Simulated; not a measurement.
Mo: single-point calculation

The run: single-point calculation of Mo (I4/mmm, 1 atom in the cell). Method and program: DFT, r2SCAN, plane waves, PAW, no spin polarisation.

The structure derives from an entry of the Crystallography Open Database. Some settings of this run were made unusual or wrong on purpose. Figures and captions count atoms from 1; the log counts them from 0 in places.

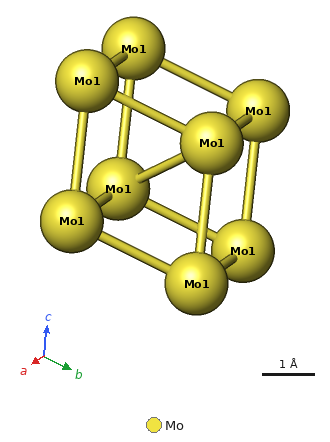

**Figure 1.** The input geometry (ball-and-stick view of the reduced cell, seen slightly off an axis; atoms are numbered from 1 in the order of the input). An atom can appear more than once, as a periodic image.

**The input**
```yaml
crystal:
  lattice:
    - [3.1683686574, 0.0, 0.0]
    - [0.0, 3.1683686574, 0.0]
    - [1.5841843287, -1.5841843287, 1.5706341579]
  atoms:
    - { symbol: Mo, position: [0.0, 0.0, 0.0] }
basis:
  ecutwfc: 500
kpoints:
  mp_grid: { grid: [11, 11, 22] }
hamiltonian:
  xc: r2scan
scf:
  occupations: { method: fermi_dirac, width: 1.0 }
  max_iter: 60
output:
  forces: true
  eigenvalues: true
  stress: true
```

Hardware: 4 threads of Intel Xeon @ 2.50GHz (Skylake/Cascade Lake), 32 GiB of memory available, shared host.

Launched with:
```bash
dft run input.yaml --threads 4 --pin off --max-ram 10240MiB --backend cpu --events-out ev --progress --plain --runs-dir out
```

**Log**
```
band count auto-derived: 14 (N_el = 14.0; filled up to band 7; 11 by the electrons, moments and atoms)
Engine: dft, x86_64-unknown-linux-gnu
Pseudopotentials: kind: paw
Pseudopotential: Mo, paw, valence charge 14, recommended cutoff 500 eV (meta_gga), Mo.paw
Functional definition: r2SCAN
  parameter k0 = 0.174
  parameter k1 = 0.065
  parameter a1 = 4.9479
  exchange = r2scan_x(k0 = k0, k1 = k1, a1 = a1)
  correlation = r2scan_c
Crystal: 1 atoms, lattice volume = 15.767 Å³
Basis set: ecut = 500 eV, 381 PW (Γ), exchange–correlation on 96×96×80 points (64 copies of the dense FFT grid, shifted against one another)
Bands: 14, of which v1, the nominal top of the filled ones, is band 7 counted from 1 (6 counted from 0)
Symmetry: 16 space group operations
Space group: I4/mmm (ITA 139), of the structure as read, at distance tolerance 2.5e-5 Å
k-points: 252 of 2662
Non-local potential: Mo, projectors of the file, l = 0: 3, l = 1: 2, l = 2: 2, l = 3: 1
PAW form: soft (Blöchl's): semilocal exchange-correlation on the pseudo side does not see the compensation charge
PAW frozen core: Mo, regenerated for the run's functional (the file was generated under x = pbe(κ = 0.804, μ = 0.2195149727645171), c = pbe(β = 0.06672455060314922))
PAW one-centre angular grid: Mo, 590 points (default); XC on 160 Gauss nodes
Initial density: superposition of atomic densities (neutral atoms: chi_scale 0, normalization atom), corrected by the library's trained network
Initial wavefunctions: pseudopotential atomic-orbital guess
Functional: x = r2scan, c = r2scan; τ floored in thin density (d = 2e-4 eV/Å³)
SCF iter   1: F=—  HF=-4969.017839 eV  |F-HF|=—  |Δ(HF+E_count)|=         —  Δρ=1.42e-2  dr2=1.59e-2  dr2_τ=1.47e-2  ethr=1.77e-3  ⟨swp⟩=5.0  Hψ=18288  notcnv=0
preconditioner: auto → none  [metal: Δε(μ)=0.016 eV  Ē_g=14.001 eV  σ=1.000 eV  W_gap=0.00  n_scr=0 (ndim 8)  ℏωp=22.9 eV  f_vac=0.000  D(μ)=0.95/eV (n_scr^D=12)]
SCF iter   2: F=—  HF=-4969.018699 eV  |F-HF|=—  |Δ(HF+E_count)|=   8.60e-4  Δρ=6.66e-3  dr2=2.03e-3  dr2_τ=5.31e-4  ethr=1.14e-4  ⟨swp⟩=1.3  Hψ=5815  notcnv=0
SCF iter   3: F=—  HF=-4969.019477 eV  |F-HF|=—  |Δ(HF+E_count)|=   7.78e-4  Δρ=2.20e-3  dr2=2.78e-4  dr2_τ=3.82e-5  ethr=1.45e-5  ⟨swp⟩=1.0  Hψ=3528  notcnv=0
SCF iter   4: F=—  HF=-4969.019583 eV  |F-HF|=—  |Δ(HF+E_count)|=   1.06e-4  Δρ=1.85e-4  dr2=1.90e-6  dr2_τ=1.82e-7  ethr=1.98e-6  ⟨swp⟩=2.0  Hψ=5437  notcnv=0
SCF iter   5: F=—  HF=-4969.019584 eV  |F-HF|=—  |Δ(HF+E_count)|=   1.57e-6  Δρ=1.45e-5  dr2=1.17e-8  dr2_τ=1.86e-8  ethr=1.36e-8  ⟨swp⟩=2.8  Hψ=5911  notcnv=0
SCF iter   6: F=-4969.019584 eV  HF=-4969.019584 eV  |F-HF|=5.00e-11  |Δ(HF+E_count)|=   5.63e-9  Δρ=2.70e-6  dr2=2.91e-10  dr2_τ=1.35e-10  ethr=8.33e-11  ⟨swp⟩=2.0  Hψ=10857  notcnv=0
SCF 1 converged in 6 iterations: F = -4969.019584 eV  dr2 = 2.91e-10
  greatest PAW one-centre occupation: 0.997 electrons in one spin orbital (limit 2), on the Mo atom at site 0 (counted from 0), in its partial waves of l = 0
```

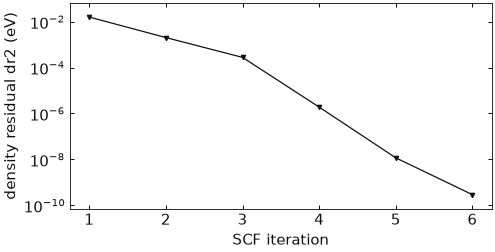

**Figure 2.** Convergence of the self-consistent field: density residual dr2 against the SCF iteration. The residual falls at every step.

```
SCF converged after 6 iterations
Free energy (F): -4969.019584 eV
Harris-Foulkes:  -4969.019584 eV  (|F-HF|=5.00e-11)
Internal energy: -4965.842036 eV  (E = F + TS)
E sigma→0 (E₀):  -4967.430810 eV
Entropy (-TS):   -3.177549 eV (-3177.549 meV/atom)
Fermi energy:    20.835978 eV
--- Per-component energies (eV) ---
  E_band       = -65.645662
  E_kinetic    = 442.278156
  E_local      = -793.071687  (includes V_loc(G=0)·N_el)
  E_nonlocal   = 144.122814
  E_hartree    = 262.711797
  E_xc         = -178.261021
  E_vxc        = -256.081230  (∫ρ·V_xc dr)
  E_paw        = -3217.870741  (= ΣΔE_a)
  E_vpaw       = -145.394514  (= ΣTr[D̂ρ^β])
  E_aug_tail   = 0.000003  (compensation charges beyond the density's cutoff)
  E_vtau       = 17.077559  (kinetic-family band-sum trace: ∫τ·v_τ [+ j·A + Jᵃ·Aᵃ] dr)
  E_ewald      = -1625.530154
  E_core_change = -0.221204  (= ΣΔE_core)
  E_smearing   = -3.177549  (= −TS)
  E_closure    = -0.000000  (closes the sum)
  Σ components = -4969.019584   (vs F -4969.019584, Δ=0.00e0)
--- Forces (eV/Å), atoms counted from 1 ---
  atom   1  Mo    -0.00000000     0.00000000     0.00000000
  max |Σ_I F_I| component: 4.93e-32 eV/Å
--- Stress (GPa, compression-positive) ---
       16.053085       0.000000       0.000000
        0.000000      16.053085       0.000000
        0.000000       0.000000      17.014392
  P = ⅓ Tr σ = 16.3735 GPa (163.735 kbar)
--- Band table (eV; the first three rows and the last of 252) ---
  k-point 0: bands = ["-42.0823", "-14.5971", "-14.5971", "-14.5948", "13.2737", "19.5459", "19.6514", "19.6514", "22.7877", "22.9236", "36.0935", "36.0935", "36.2683", "48.0653"]
  k-point 1: bands = ["-42.0710", "-14.6404", "-14.6168", "-14.6168", "13.4674", "19.6307", "19.6308", "19.6308", "22.6609", "22.8845", "36.4191", "36.4191", "36.4690", "46.3188"]
  k-point 2: bands = ["-42.0382", "-14.7668", "-14.6745", "-14.6745", "14.0214", "19.5956", "19.5956", "19.8823", "21.9522", "23.1607", "36.9964", "37.3486", "37.3486", "43.2631"]
  k-point 251: bands = ["-41.7956", "-16.0662", "-15.0649", "-14.6252", "15.4882", "17.6299", "21.6889", "22.6024", "24.2247", "25.8944", "32.9668", "33.5800", "38.9317", "43.3778"]
```

**Outcome**

| quantity | value |
| --- | --- |
| outcome | converged |
| space group (tolerance 0.01 Å) | I4/mmm (139) |
| electrons treated | 14 |
| free energy | −4969.0196 eV |
| Fermi energy | 20.836 eV |
| gap on the k-point mesh | none (metallic) |
| pressure | 16.37 GPa |
| largest force (length of the vector) | under 0.001 eV/Å |
| wall time | 2.7 s (CPU time 8.6 s) |
| peak memory | 0.44 GiB |

**Diagnosis**

The input was spoiled on purpose: a smearing of electronvolts (`scf.occupations`). So wide a smearing fills empty bands and washes out gaps and moments. The run converged all the same; its numbers are those of the faulty input and shouldn't be used.
